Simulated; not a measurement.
# TaN (quintet): correlated methods under varied settings

What do other methods and options give for TaN (quintet) at this geometry, and how long do they take?

Program: an electronic-structure code, Gaussian basis. Level of theory: the settings change from run to run. These are calculated values, not measurements.

23 further runs of the same task are left out: 7 for a known fault of the program, 6 that didn't finish, 10 set aside as unsound or not needed. Runs told in other sessions of the task aren't counted.

## (1) The geometry

The geometry is a PBE0/def2-TZVP stationary point (not a proven minimum) of the parent state, kept for this charge and spin. No spin-orbit coupling is included. Elements past krypton take def2 core potentials.

2 atoms, charge 0, spin multiplicity 5.

Atoms are counted from 1 here; the program's logs count them from 0.

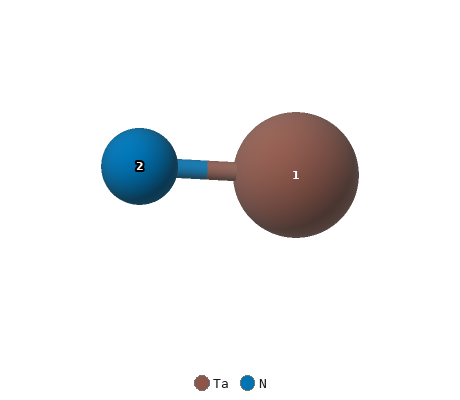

The structure; tantalum brown, nitrogen blue; atoms are numbered from 1 in the order of the file.

## (2) NEVPT2(8,6)/def2-SVP

The input, in.yaml:

```yaml
crystal:
  periodic: [false, false, false]
  atoms:
    - {symbol: Ta, position_ang: [0.000000, 0.000000, 0.000000]}
    - {symbol: N, position_ang: [0.000000, 0.000000, 1.681000]}
basis:
  gaussian: {orbitals: def2-SVP}
magnetization: {spin_polarized: false, initial_magnetization: 4}
correlation: {method: sc_nevpt2, electrons: outside_noble_gas, active_space: {window: {electrons: 8, orbitals: 6}, states: [{multiplicity: 5, weights: [0.5, 1, 1]}], root: 0}}
scf: {lower_state_search: off}
```

On the command line:

```sh
$ dft run in.yaml --threads 1 --pin off --events-out ev --progress --plain --max-ram 2393MiB
```

The program printed:

```text
Functional definition: HF
  name "HF"
  cite "Fock, Z. Phys. 61, 126 (1930) doi:10.1007/BF01340294"
  parent pbe
  exchange = exact_x
  correlation = 0
these checks for a lower state are left out or cut short: stability, starts, cluster_reference, orbital_swaps, neighbouring_geometries, increment
838 factors; integrals over basis functions are off by at most 2.4e-7 eV
mean field evaluation 1: about -3007.5590 eV, gradient 2.9e1 eV
mean field evaluation 2: about -3007.5665 eV, gradient 2.9e1 eV
mean field evaluation 4: about -3010.0546 eV, gradient 2.5e0 eV
mean field evaluation 8: about -3010.1021 eV, gradient 2.1e-1 eV
mean field -3010.10274622 eV, -110.6192356025 hartree, gradient 2.5e-6 eV, S^2 6.000000; 0 other end points of the search recorded, 0 dependent functions left out
reference -3010.10274622 eV, -110.6192356025 hartree; 12, 8 occupied and 34, 38 virtual orbitals, 838 factors
state -3009.97758237 eV, -110.6146359161 hartree
state -3009.97341225 eV, -110.6144826671 hartree
state -3009.97341225 eV, -110.6144826671 hartree
state -3009.97758237 eV, -110.6146359161 hartree; corrected -3015.66245695 eV, -110.8235512036 hartree
state -3009.97341225 eV, -110.6144826671 hartree; corrected -3015.38125535 eV, -110.8132172355 hartree
state -3009.97341225 eV, -110.6144826671 hartree; corrected -3015.38125535 eV, -110.8132172355 hartree
Total energy: -3015.66245695 eV, -110.8235512036 hartree
Checks for a lower state left out: stability, starts, cluster_reference, orbital_swaps, neighbouring_geometries, increment
```

Run time: 0.93 s. Hardware: 1 thread of Arm Neoverse V1, shared host.

From the report: 4 determinants; active occupations (of the averaged states) 1.80, 1.60, 1.60, 1.00, 1.00, 1.00.

## (3) HF (ROHF)/def2-SVP

The input, in.yaml:

```yaml
crystal:
  periodic: [false, false, false]
  atoms:
    - {symbol: Ta, position_ang: [0.000000, 0.000000, 0.000000]}
    - {symbol: N, position_ang: [0.000000, 0.000000, 1.681000]}
basis:
  gaussian: {orbitals: def2-SVP}
magnetization: {spin_polarized: false, initial_magnetization: 4}
hamiltonian: {xc: hf}
scf: {lower_state_search: full}
output: {orbitals: {seedname: orbitals}}
```

Launched as before.

The program printed, cut to the lines that bear on the results:

```text
Functional definition: HF
  name "HF"
  cite "Fock, Z. Phys. 61, 126 (1930) doi:10.1007/BF01340294"
  parent pbe
[...]
457 factors; integrals over basis functions are off by at most 9.6e-4 eV
[...]
mean field -3010.10264544 eV, -110.6192318992 hartree, gradient 4.8e-6 eV, S^2 6.000000; 14 other end points of the search recorded, 0 dependent functions left out
reference -3010.10264544 eV, -110.6192318992 hartree; 12, 8 occupied and 34, 38 virtual orbitals, 457 factors
Total energy: -3010.10264544 eV, -110.6192318992 hartree
```

Wall time 1.8 s (1 thread of Arm Neoverse V1, shared host).

## (4) BCCD/def2-SVP

The input, in.yaml:

```yaml
crystal:
  periodic: [false, false, false]
  atoms:
    - {symbol: Ta, position_ang: [0.000000, 0.000000, 0.000000]}
    - {symbol: N, position_ang: [0.000000, 0.000000, 1.681000]}
basis:
  gaussian: {orbitals: def2-SVP}
magnetization: {spin_polarized: true, initial_magnetization: 4}
hamiltonian: {xc: {name: B3LYP}}
correlation: {method: bccd, electrons: outside_noble_gas}
accuracy: high
scf: {lower_state_search: off}
```

Launched as before.

The program printed, cut to the lines that bear on the results:

```text
Functional definition: B3LYP
  name "B3LYP"
  cite "Stephens, Devlin, Chabalowski & Frisch, J. Phys. Chem. 98, 11623 (1994) doi:10.1021/j100096a001"
  cite "Becke, Phys. Rev. A 38, 3098 (1988) doi:10.1103/PhysRevA.38.3098"
  cite "Lee, Yang & Parr, Phys. Rev. B 37, 785 (1988) doi:10.1103/PhysRevB.37.785"
  cite "Vosko, Wilk & Nusair, Can. J. Phys. 58, 1200 (1980) doi:10.1139/p80-159"
[...]
913 factors; integrals over basis functions are off by at most 3.3e-9 eV
[...]
mean field -3034.71559217 eV, -111.5237410082 hartree, gradient 5.0e-8 eV, S^2 6.005734; 0 other end points of the search recorded, 0 dependent functions left out
5 core orbitals not correlated: weight in the atoms' cores, before any rotation towards them, 0.972 or more for the frozen orbitals, at most 0.021 for the correlated occupied ones
reference -3009.82438230 eV, -110.6090059172 hartree; 7, 3 occupied and 34, 38 virtual orbitals, 913 factors
second order -6.89069145 eV of doubles, -0.35471427 eV of singles
cycle   1  -6.04209057 eV  change     1.2e0 eV  update   1.8e-1
[...]
cycle  27  -6.71475746 eV  change   3.9e-10 eV  update   1.0e-9
Total energy: -3016.53913975 eV, -110.8557687022 hartree
Checks for a lower state left out: stability, starts, cluster_reference, orbital_swaps, neighbouring_geometries, increment
```

Run time: 7 s. Hardware: 1 thread of Arm Neoverse V1, shared host.

From the report: ⟨S²⟩ of the determinant 6.006 (pure quintet: 6.00); correlation -6.7148 eV; largest double amplitude 0.07.

## (5) BCCD on ROHF/def2-SVP

The input, in.yaml:

```yaml
crystal:
  periodic: [false, false, false]
  atoms:
    - {symbol: Ta, position_ang: [0.000000, 0.000000, 0.000000]}
    - {symbol: N, position_ang: [0.000000, 0.000000, 1.681000]}
basis:
  gaussian: {orbitals: def2-SVP, point_charges: [{charge: 1.00, position_ang: [2.748, 0.538, 0.413]}]}
magnetization: {spin_polarized: false, initial_magnetization: 4}
correlation: {method: bccd, electrons: valence}
scf: {lower_state_search: off}
output: {forces: true}
```

The command is unchanged.

The program printed, cut to the lines that bear on the results:

```text
Functional definition: HF
  name "HF"
  cite "Fock, Z. Phys. 61, 126 (1930) doi:10.1007/BF01340294"
  parent pbe
[...]
457 factors; integrals over basis functions are off by at most 9.6e-4 eV
[...]
mean field -3011.59930775 eV, -110.6742332244 hartree, gradient 1.1e-6 eV, S^2 6.000000; 0 other end points of the search recorded, 0 dependent functions left out
1 core orbitals not correlated: weight in the atoms' cores, before any rotation towards them, 1.000 or more for the frozen orbitals, at most 0.000 for the correlated occupied ones
reference -3011.59930775 eV, -110.6742332244 hartree; 11, 7 occupied and 34, 38 virtual orbitals, 457 factors
second order -9.85983013 eV of doubles, -0.14532870 eV of singles
cycle   1  -9.18491643 eV  change    8.2e-1 eV  update   1.6e-1
[...]
cycle  31  -9.80932885 eV  change    9.8e-9 eV  update   6.6e-8
[...]
Total energy: -3021.40863659 eV, -111.0347194105 hartree
Atom 0 at     0.000000     0.000000     0.000000 Å, force     0.683153     0.133747    -3.825799 eV/Å
Atom 1 at     0.000000     0.000000     1.681000 Å, force     0.320102     0.062669     3.780767 eV/Å
Dipole moment:    -1.262181    -0.247108    -0.735440 e Å
Checks for a lower state left out: starts, cluster_reference, orbital_swaps, neighbouring_geometries, increment
```

Run time: 15 s. Hardware: 1 thread of Arm Neoverse V1, shared host.

From the report: correlation -9.8093 eV; largest double amplitude 0.07.

## (6) CCSD on ROHF/def2-SVP

The input, in.yaml:

```yaml
crystal:
  periodic: [false, false, false]
  atoms:
    - {symbol: Ta, position_ang: [0.000000, 0.000000, 0.000000]}
    - {symbol: N, position_ang: [0.000000, 0.000000, 1.681000]}
basis:
  gaussian: {orbitals: def2-SVP}
magnetization: {spin_polarized: false, initial_magnetization: 4}
correlation: {method: ccsd, electrons: valence, diis_vectors: 2}
accuracy: high
```

Same command.

The program printed, cut to the lines that bear on the results:

```text
Functional definition: HF
  name "HF"
  cite "Fock, Z. Phys. 61, 126 (1930) doi:10.1007/BF01340294"
  parent pbe
[...]
913 factors; integrals over basis functions are off by at most 3.3e-9 eV
[...]
mean field -3010.10274626 eV, -110.6192356040 hartree, gradient 1.9e-8 eV, S^2 6.000000; 31 other end points of the search recorded, 0 dependent functions left out
[...]
determinant -3010.10274626 eV, -110.6192356040 hartree, with singles and doubles -3019.95976683 eV, -110.9814744288 hartree
determinant -3009.99908031 eV, -110.6154259507 hartree, with singles and doubles -3019.67733112 eV, -110.9710951079 hartree
determinant -3009.13803134 eV, -110.5837829846 hartree, with singles and doubles -3018.73051509 eV, -110.9363002607 hartree
determinant -3009.12016129 eV, -110.5831262725 hartree, with singles and doubles -3018.72719271 eV, -110.9361781652 hartree
[...]
determinant -3006.95798808 eV, -110.5036678727 hartree, with singles and doubles -3016.39682254 eV, -110.8505386410 hartree
determinant -3006.94806380 eV, -110.5033031620 hartree, with singles and doubles -3016.33812731 eV, -110.8483816314 hartree
determinant -3010.10274626 eV, -110.6192356040 hartree, with singles and doubles -3019.96287860 eV, -110.9815887843 hartree
determinant -3009.99908031 eV, -110.6154259507 hartree, with singles and doubles -3019.68072153 eV, -110.9712197031 hartree
1 core orbitals not correlated: weight in the atoms' cores, before any rotation towards them, 1.000 or more for the frozen orbitals, at most 0.000 for the correlated occupied ones
reference -3010.10274626 eV, -110.6192356040 hartree; 11, 7 occupied and 34, 38 virtual orbitals, 913 factors
second order -9.79873922 eV of doubles, -0.15430991 eV of singles
cycle   1  -9.86012809 eV  change    4.3e-6 eV  update   3.4e-6
[...]
cycle  15  -9.86012475 eV  change  -1.7e-10 eV  update   1.6e-9
Total energy: -3019.96287101 eV, -110.9815885052 hartree
```

Run time: 33 s. Hardware: 1 thread of Arm Neoverse V1, shared host.

From the report: correlation -9.8601 eV; T1 0.028; largest double amplitude 0.07.

## (7) All runs side by side

```csv
level,correlated,functions,energy (eV),time
"NEVPT2(8,6)/def2-SVP (lowest root of an average)",outside noble gas,46,-3015.6625,0.93 s
HF (ROHF)/def2-SVP,,46,-3010.1026,1.8 s
BCCD/def2-SVP (on B3LYP orbitals),outside noble gas,46,-3016.5391,7 s
BCCD on ROHF/def2-SVP (beside a point charge),valence,46,-3021.4086,15 s
CCSD on ROHF/def2-SVP,valence,46,-3019.9629,33 s
```

## (8) Outcome

```
quantity                                                     value
    runs                                                         5
quickest  NEVPT2(8,6)/def2-SVP (lowest root of an average), 0.93 s
 slowest                               CCSD on ROHF/def2-SVP, 33 s
```

In words: Total energies in different bases, with other cores or another treatment of relativity can't be set against each other. CCSD on ROHF/def2-SVP took 35 times as long as NEVPT2(8,6)/def2-SVP (lowest root of an average); the jobs differ in more than the method.
